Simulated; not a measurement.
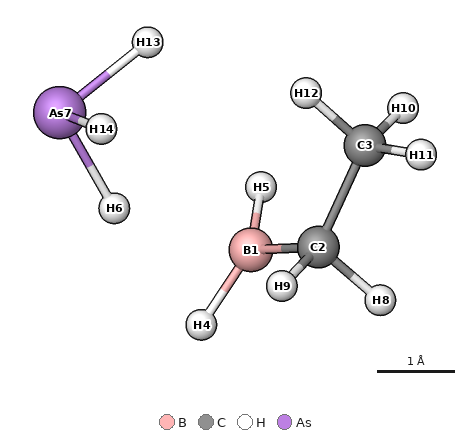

Figure 1. The input geometry (ball-and-stick view, seen at a tilt; atoms are numbered from 1 in the order of the input). Bond lengths as drawn: As–H 1.52 to 1.54 Å, B–C 1.56 Å, B–H 1.20 Å, C–C 1.52 Å and C–H 1.09 to 1.11 Å.

**Run report: C2H10AsB, single-point calculation**

- system: C2H10AsB
- method: RKS wB97X-V/def2-TZVPP

The geometry is the reactant side of a reaction. The reaction was set up to form B1–As7 and C2–H6 and to break B1–C2 and H6–As7 (atoms counted from 1 in the order of the input); sticks are drawn by distance alone. The geometry comes from this level: PBE0-D4/def2-TZVP.

## Input
```yaml
crystal:
  periodic: [false, false, false]
  atoms:
    - {symbol: B, position_ang: [-0.551804, 1.095181, 0.593927]}
    - {symbol: C, position_ang: [0.198577, -0.161263, 1.126423]}
    - {symbol: C, position_ang: [-0.162679, -1.521018, 0.546565]}
    - {symbol: H, position_ang: [-0.158987, 2.193838, 0.885356]}
    - {symbol: H, position_ang: [-1.643446, 1.004694, 0.102456]}
    - {symbol: H, position_ang: [0.292207, 1.692391, -1.025838]}
    - {symbol: As, position_ang: [0.543448, 1.161689, -2.445357]}
    - {symbol: H, position_ang: [-0.095156, -0.130108, 2.194108]}
    - {symbol: H, position_ang: [1.283453, -0.013650, 1.154958]}
    - {symbol: H, position_ang: [-1.244965, -1.673191, 0.545855]}
    - {symbol: H, position_ang: [0.290525, -2.342692, 1.107093]}
    - {symbol: H, position_ang: [0.175665, -1.607189, -0.489163]}
    - {symbol: H, position_ang: [-0.541796, 0.104758, -2.336028]}
    - {symbol: H, position_ang: [1.614856, 0.196659, -1.960353]}
basis:
  gaussian: {orbitals: def2-TZVPP}
hamiltonian: {xc: {name: wB97X-V}}
```

Machine: 8 threads of Intel Xeon, 31 GiB of memory available, shared host.

Launched with:
```bash
dft run in.yaml --threads 8 --pin off --events-out ev --progress --plain --max-ram 19148MiB
```

## What the program printed
```
Functional definition: wB97X-V
  name "wB97X-V"
  cite "Mardirossian & Head-Gordon, Phys. Chem. Chem. Phys. 16, 9904 (2014) doi:10.1039/C3CP54374A"
  cite "Becke, J. Chem. Phys. 107, 8554 (1997) doi:10.1063/1.475007"
  cite "Vydrov & Van Voorhis, J. Chem. Phys. 133, 244103 (2010) doi:10.1063/1.3521275"
  parameter omega = 0.3/bohr
  parameter cx = 0.167
  parameter cx1 = 0.603
  parameter cx2 = 1.194
  parameter css0 = 0.556
  parameter css1 = -0.257
  parameter cos0 = 1.219
  parameter cos1 = -1.850
  parameter b = 6.0
  parameter c = 0.01
  exchange = spin_sum(e_x_unif_sr(omega)*poly(b97_u_x, 1 - cx, cx1, cx2)) + cx*exact_x_sr(omega) + exact_x_lr(omega)
  correlation = spin_sum(e_c_pw_same_spin*poly(b97_u_same, css0, css1))
      + integral(e_c_pw_opposite_spin*poly(b97_u_opposite, cos0, cos1)) + vv10(b, c)
1528 factors; their error is unknown
395 factors; integrals over basis functions are off by at most 9.7e-6 eV
mean field evaluation 1: about -63744.0788 eV, gradient 4.2e1 eV
mean field evaluation 2: about -63746.1709 eV, gradient 3.1e1 eV
mean field evaluation 4: about -63748.3360 eV, gradient 1.3e0 eV
mean field evaluation 8: about -63748.3510 eV, gradient 2.5e-2 eV
mean field evaluation 16: about -63748.4956 eV, gradient 5.7e-5 eV
mean field -63748.49560121 eV, -2342.7140030620 hartree, gradient 1.8e-5 eV, S^2 0.000000; 0 other end points of the search recorded, 0 dependent functions left out
reference -63748.49559894 eV, -2342.7140029787 hartree; 30, 30 occupied and 251, 251 virtual orbitals, 1528 factors
Total energy: -63748.49559894 eV, -2342.7140029787 hartree
```

## Key numbers

```csv
quantity,value
outcome,converged
total energy,−63748.4956 eV
SCF solution under orbital rotations,stable
wall time,2.6 s (CPU time 18 s)
peak memory,0.84 GiB
```
